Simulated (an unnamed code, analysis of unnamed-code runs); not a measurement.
# Charge state −2 of Cu_La in LaNbO4 (C2/c), part 2 of 2

Wanted: the geometry of Cu_La at charge −2 in LaNbO4 (C2/c), and the states that it brings. We take a cell of 48 host atoms with 1 La taken out and 1 Cu put in.

unnamed code; plane-wave PAW DFT, LDA+U (3 eV); relaxation and single points of a defect supercell at fixed charge in a uniform background.

So far: Starting point; Relaxation, LDA+U (3 eV).

## 2. Relaxation, LDA+U (3 eV) (continued)

Level of this step: plane-wave PAW DFT, LDA+U; relaxation of all atoms of a defect supercell at fixed charge in a uniform background (unnamed code).

Relaxation path:

| step | energy less that of the first step (eV) | largest force component (eV/Å) |
| --- | --- | --- |
| 1 | 0.0000 | 3.8614 |
| 2 | -1.1899 | 1.0632 |
| 3 | -1.5044 | 0.5842 |
| 4 | -1.7314 | 0.3490 |
| 5 | -1.8051 | 0.3731 |
| 6 | -1.8395 | 0.1983 |
| 7 | -1.8446 | 0.1431 |
| 8 | -1.8537 | 0.0784 |
| 9 | -1.8563 | 0.0447 |
| 10 | -1.8568 | 0.0107 |
| 11 | -1.8569 | 0.0026 |

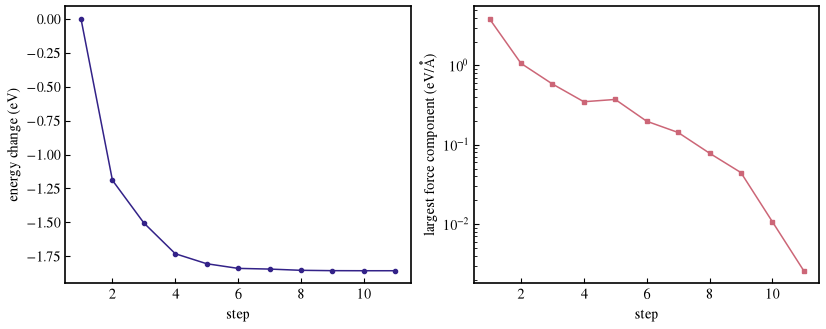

Energy and largest force along the relaxation.

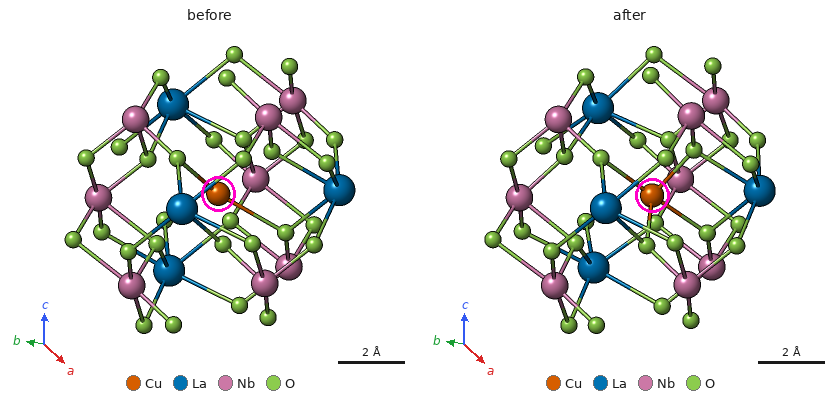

Before and after: the atoms that start within 5 Å of the centre. Cu1, which moves most, is ringed if it is among them.

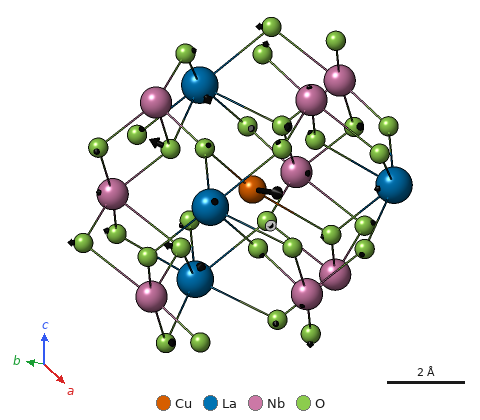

Displacements in the relaxation from the typed sites near the centre, exaggerated, the mean shift taken out; the longest in the cell stands for 0.67 Å.

The atoms that moved most (Å, from the sites as typed, ahead of the random displacement, the mean shift of all atoms taken out):

| atom | dx | dy | dz | length |
| --- | --- | --- | --- | --- |
| Cu1 | 0.006 | -0.673 | 0.001 | 0.673 |
| O14 | -0.164 | 0.139 | -0.034 | 0.217 |
| O15 | 0.162 | 0.139 | 0.034 | 0.216 |
| La3 | -0.077 | -0.109 | 0.071 | 0.151 |
| La27 | 0.077 | -0.109 | -0.071 | 0.151 |
| O12 | -0.102 | 0.062 | -0.059 | 0.134 |
| O33 | 0.102 | 0.062 | 0.060 | 0.133 |
| O39 | -0.071 | 0.049 | -0.059 | 0.104 |

The largest force component ends at 0.0026 eV/Å, within the tolerance of 0.01 eV/Å. The energy fell by 1.86 eV, counted from the randomly displaced start.

Neighbours of Cu1 at the end:

| atom | distance (Å) |
| --- | --- |
| O45 | 2.023 |
| O24 | 2.023 |
| O17 | 2.224 |
| O20 | 2.239 |
| O33 | 2.914 |
| O12 | 2.917 |
| O15 | 3.261 |
| O14 | 3.269 |
| La28 | 3.323 |

## 3. Single point on the relaxed structure

The relaxed structure is kept and the sampling changed to a 2×2×2 shifted mesh. This run also reports how far each state near the gap is spread.

The sampling is now a 2×2×2 shifted mesh.

Input file qm2.point/input.yaml:

```yaml
crystal:
  checkpoint: "../qm2.relax_smeared.run"
  host: checkpoint
total_charge: -2
basis:
  ecutwfc: 420
  xc_grid: 2
hamiltonian:
  xc: lda
  hubbard: { sites: [{ species: Cu, l: d, u_eff: 3.0 }] }
kpoints:
  mp_grid: { grid: [2, 2, 2], shift: [0.5, 0.5, 0.5] }
scf:
  occupations: { method: fermi_dirac, width: 0.01 }
  max_iter: 100
output:
  forces: true
  eigenvalues: true
  charged_corrections:
    epsilon: [[5.2, 0.0, -0.27], [0.0, 4.83, 0.0], [-0.27, 0.0, 5.0]]
    static_epsilon: [[26.35, 0.0, -8.57], [0.0, 15.08, 0.0], [-8.57, 0.0, 22.95]]
    defect_position: [0.0, 0.368548, 0.375]
  eigenstates: { localisation: true }
  populations: true
  band_densities: [{ bands: [v1, v1] }, { bands: [c1, c1] }]
  write_density: true
  write_potential: true
  volumetric_format: npy
  elf: true
checkpoint:
  write: "../qm2.point.run"
  compress: false
  write_wavefunctions: false
  write_every: 100000
```

Run with:

```sh
$ dft run input.yaml --threads 4 --pin off --max-ram 7536MiB --backend cpu --events-out ev --progress --plain --runs-dir out
```

Numbers of over 12 decimals in the logs are rounded to 6 here.

Log:

```text
[...]
crystal.checkpoint: the structure is that of <dir>, a `relax` run, at its step 11: its result, under lda at a charge of -2 e; 48 atoms read, 0 with a starting moment; no density is read with it (checkpoint.read); crystal.structure_sha256 for this input is
[...]
Crystal: 48 atoms, lattice volume = 632.578 Å³
Basis set: ecut = 420 eV, 12307 PW (Γ), exchange–correlation on 96×160×144 points (8 copies of the dense FFT grid, shifted against one another)
Bands: 245, of which v1, the nominal top of the filled ones, is band 197 counted from 1 (196 counted from 0)
Symmetry: 1 space group operations
[...]
k-points: 4 of 8 (time reversal used)
[...]
SCF iter   1: F=—  HF=-102459.048024 eV  |F-HF|=—  |Δ(HF+E_count)|=         —  Δρ=7.42e-2  dr2=8.04e1  ethr=3.10e-3  ⟨swp⟩=6.0  Hψ=3261  notcnv=0
[...]
SCF iter  15: F=-102439.942764 eV  HF=-102439.942764 eV  |F-HF|=1.39e-8  |Δ(HF+E_count)|=   5.12e-8  Δρ=1.91e-6  dr2=2.34e-8  ethr=2.54e-11  ⟨swp⟩=7.0  Hψ=6565  notcnv=0
SCF 1 converged in 15 iterations: F = -102439.942764 eV  dr2 = 2.34e-8
[...]
SCF converged after 15 iterations
Free energy (F): -102439.942764 eV
[...]
Internal energy: -102439.942764 eV  (E = F + TS)
E sigma→0 (E₀):  -102439.942764 eV
Fermi energy:    11.558744 eV
[...]
--- Forces (eV/Å), atoms counted from 1 ---
  atom   1  Cu    -0.00013587    -0.12362176    -0.00098671
  atom   2  La     0.00014856    -0.17472910    -0.00046769
  [... 3 atoms left out ...]
  atom   6  Nb     0.00059112    -0.39493511     0.00018895
  [... 5 atoms left out ...]
  atom  12  O      0.00291125     0.11117237     0.10362105
  [... 1 atom left out ...]
  atom  14  O      0.00826945    -0.30386832     0.02888706
  atom  15  O     -0.00811030    -0.30421576    -0.02960585
  [... 1 atom left out ...]
  atom  17  O      0.02010785     0.20342710    -0.02640522
  [... 2 atoms left out ...]
  atom  20  O     -0.01998498     0.20241968     0.02683880
  [... 3 atoms left out ...]
  atom  24  O     -0.12697085     0.00179610    -0.15961633
  [... 8 atoms left out ...]
  atom  33  O     -0.00302461     0.11139365    -0.10426515
  [... 11 atoms left out ...]
  atom  45  O      0.12602751     0.00041396     0.16065720
  [... 3 atoms left out ...]
  max |Σ_I F_I| component: 3.54e-5 eV/Å
[...]
F Makov-Payne    = n/a  (the rows are of the electrons' constant alone; dft place-levels tells what screens the charge)
[...]
--- Band table (eV) ---
[...]
[... further k-points left out ...]
Occupation matrices written to <dir>
--- Löwdin populations: 48 sites ---
  site symbol       q [e]
     0     Cu     18.2466
     1     La     10.1821
  [... 3 atoms left out ...]
     5     Nb     11.5857
  [... 5 atoms left out ...]
    11      O      6.6106
  [... 1 atom left out ...]
    13      O      6.5763
    14      O      6.5763
  [... 1 atom left out ...]
    16      O      6.5886
  [... 2 atoms left out ...]
    19      O      6.5868
  [... 3 atoms left out ...]
    23      O      6.5645
  [... 8 atoms left out ...]
    32      O      6.6106
  [... 11 atoms left out ...]
    44      O      6.5645
  [... 3 atoms left out ...]
  spilling = 0.004018 (of n_electrons = 394.000000)
--- Band densities, each state counted as filled ---
  window                                       electrons  max residual (eV)  cut levels
  bands: [v1, v1]                               2.000000             1.5e-9           0
  bands: [c1, c1]                               2.000000             1.4e-4           0
```

Elapsed: 20 s, on 4 threads of AMD EPYC 9R45, shared host; peak memory 3.3 GiB; 79 s of CPU time.

Reading the cycles: dr2 is the Hartree energy of the density residual (eV), the measure of convergence; HF is the Harris–Foulkes estimate of the energy, which meets the free energy F at convergence.

Under LDA+U (3 eV) at a 2×2×2 shifted mesh the largest force component on this structure is 0.39 eV/Å, so it isn't at rest in these settings.

States next to the filling edge at the first k-point, on the run's own zero (eigenstates.tsv). The participation number counts the atoms that a state is spread over, of 48; bands count from 0.

| spin | band | energy (eV) | occupation | participation | largest share on | share |
| --- | --- | --- | --- | --- | --- | --- |
| both | 191 | 8.881 | 2.00 | 20.9 | O14 | 0.09 |
| both | 192 | 9.454 | 2.00 | 1.4 | Cu1 | 0.85 |
| both | 193 | 9.569 | 2.00 | 1.6 | Cu1 | 0.79 |
| both | 194 | 9.617 | 2.00 | 1.6 | Cu1 | 0.80 |
| both | 195 | 10.112 | 2.00 | 1.7 | Cu1 | 0.76 |
| both | 196 | 10.490 | 2.00 | 2.0 | Cu1 | 0.70 |
| both | 197 | 12.742 | 0.00 | 8.1 | Nb5 | 0.32 |
| both | 198 | 12.765 | 0.00 | 11.3 | Nb29 | 0.25 |
| both | 199 | 12.867 | 0.00 | 18.0 | Nb30 | 0.14 |
| both | 200 | 12.911 | 0.00 | 15.9 | Nb7 | 0.17 |
| both | 201 | 12.942 | 0.00 | 18.6 | Nb31 | 0.11 |

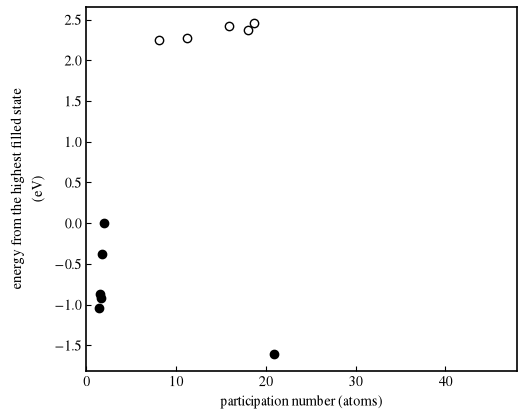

States next to the filling edge at the first k-point: energy against spread. Filled marks are occupied, open marks empty.

Under LDA+U (3 eV) at the first k-point of a 2×2×2 shifted mesh, the highest filled state is spread over 2 of 48 atoms, and the lowest empty one, 2.25 eV above it, is spread over 8 of 48 atoms.

Löwdin populations of the atoms near the centre, and their excess over far atoms of the same element, which can also hold differences between inequivalent host sites (the log counts sites from 0):

| atom | distance from the centre (Å) | electrons | excess |
| --- | --- | --- | --- |
| Cu1 | 0.68 | 18.247 | - |
| O20 | 2.37 | 6.587 | 0.032 |
| O17 | 2.38 | 6.589 | 0.034 |
| O45 | 2.47 | 6.565 | 0.010 |
| O24 | 2.48 | 6.565 | 0.010 |
| O33 | 2.53 | 6.611 | 0.056 |
| O12 | 2.54 | 6.611 | 0.056 |
| O14 | 2.74 | 6.576 | 0.022 |

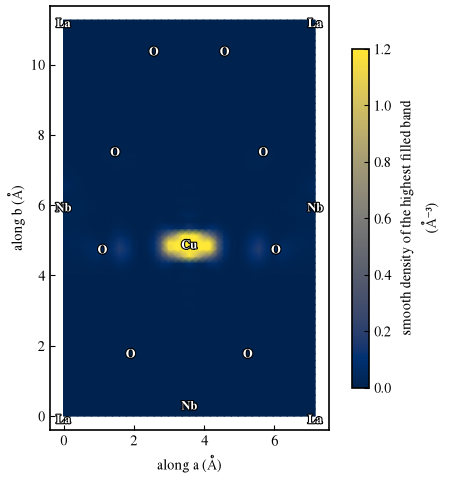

Smooth density of the highest filled band in the ab plane at fractional z = 0.375, through the centre, with atoms of Cu and La and Nb and O within 0.45 Å of it.

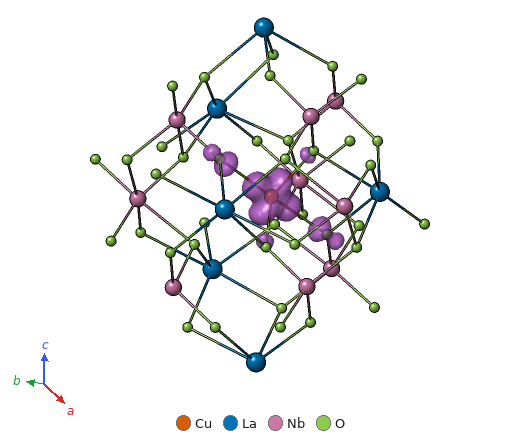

Surface of smooth density of the highest filled band = 0.089 Å⁻³, which holds about 70 % of the integral of its size. Atoms within 5.5 Å of the centre are drawn.

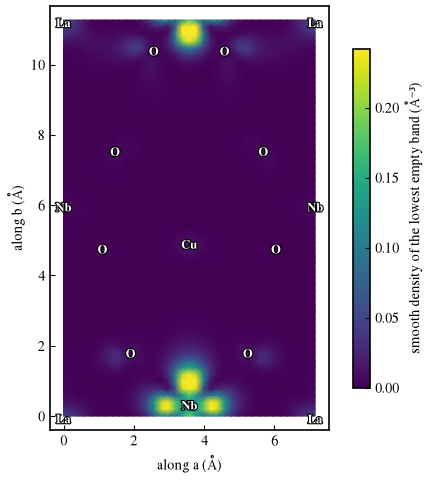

Smooth density of the lowest empty band in the ab plane at fractional z = 0.375, through the centre, with atoms of Cu and La and Nb and O within 0.45 Å of it.

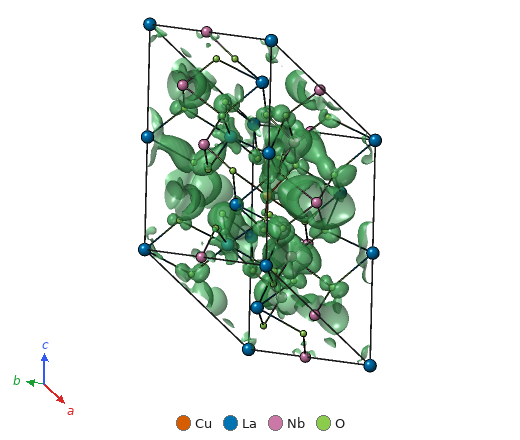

Surface of smooth density of the lowest empty band = 0.0066 Å⁻³, which holds about 70 % of the integral of its size. Bonds to atoms that aren't drawn are left out.

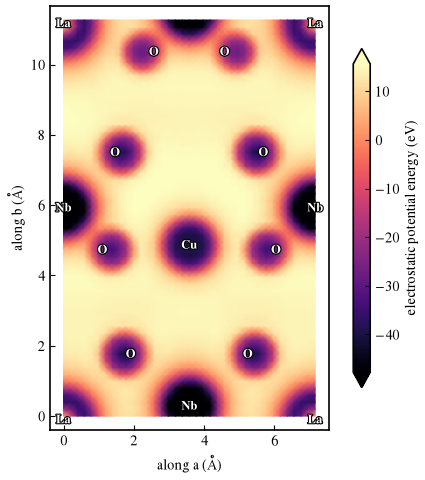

Electrostatic potential energy in the ab plane at fractional z = 0.375, through the centre, with atoms of Cu and La and Nb and O within 0.45 Å of it. With pseudopotentials it is smooth inside the atoms' cores, unlike the true potential.

From the caveats of place-levels on the LDA+U (3 eV) run of this state at a 2×2×2 shifted mesh, each cut to its opening words:

- charge −2: it parts from the run at its places by a charge that spreads by about 1.9 Å along one vector (1 Å or more is wide), by its potential at epsilon [[5.2, 0, [...]
- charge −2: its alignment with the host at atomic sites is doubtful: the mean over the far sites moves by -0.0659 eV from their farther parts to their nearer, more than [...]
- charge −2: the host's ions (past the first shell or, of a walk that freed a part, those that it held) aren't shown at rest: they stand up to 0.141 Å off their sites, 1.29 [...]
- charge −2: its sublattices stand up to 0.0416 Å off the host's, which by the two runs' forces adds about -0.05 eV to its energy against the host's, and moves the band [...]
- charge −2: its displacements don't fall off away from the defect: farther atoms stand 0.034 Å off the host's places

## 4. What came out

- charge: −2
- total moment: none, the run has no spin polarisation
- energy gained in the first finished relaxation of this state as set up: 1.86 eV, from the randomly displaced start
- largest displacement from the ideal sites: 0.67 Å
- neighbours of Cu1: O 2.02, O 2.02, O 2.22, O 2.24, O 2.91, O 2.92 Å
- move of Cu1 off its site: 0.67 Å
- highest filled state at the first k-point: spread over 2 of 48 atoms
- lowest empty state at the first k-point: 2.25 eV above it, spread over 8 of 48 atoms

What this shows: At charge −2 the cell relaxes by 1.86 eV from its start (a figure that depends in part on that start) in its first finished relaxation; after the last one (LDA+U (3 eV)) atoms stand up to 0.67 Å from the ideal sites; at the first k-point the highest filled state is spread over 2 of 48 atoms and the lowest empty one lies 2.25 eV above it. place-levels (LDA+U) holds charge −2 at 0 μB. The energy fell by 1.857 eV from the randomly displaced start; against the sites as typed, Cu1 ends farthest off, by 0.67 Å, once the mean shift is taken out. Cu1 ends 0.68 Å from where it was put, so the defect's name tells the start alone. Against a neutral run at the same places, place-levels reads the difference in charge as wide (1.90 Å where it is widest against the cell, wide from 0.95 Å); the carrier so read can be that of either run. Limits: the images are only 7.2 Å apart; the impurity's levels and spin depend on the U chosen (Cu d 3.0 eV); spin–orbit coupling, which can matter with heavy atoms, is left out; force components of up to 0.39 eV/Å remain in a run at the final settings.

[Logs are printed without paths, hosts, clocks, repeated set-up lines and the standing remarks that a program may print on its own settings, such as how far it seeks lower states.]

[Hosts, paths, dates, database ids (printed as entryN), source tags and the programs' standing remarks are cut or masked in the printed files.]

[A defect's name tells the site on which it was built; relaxed atoms can leave that site.]

[For some hosts the program warned that the k-mesh of the response run may be too coarse for force constants and the static dielectric constant; such warnings are not shown here.]
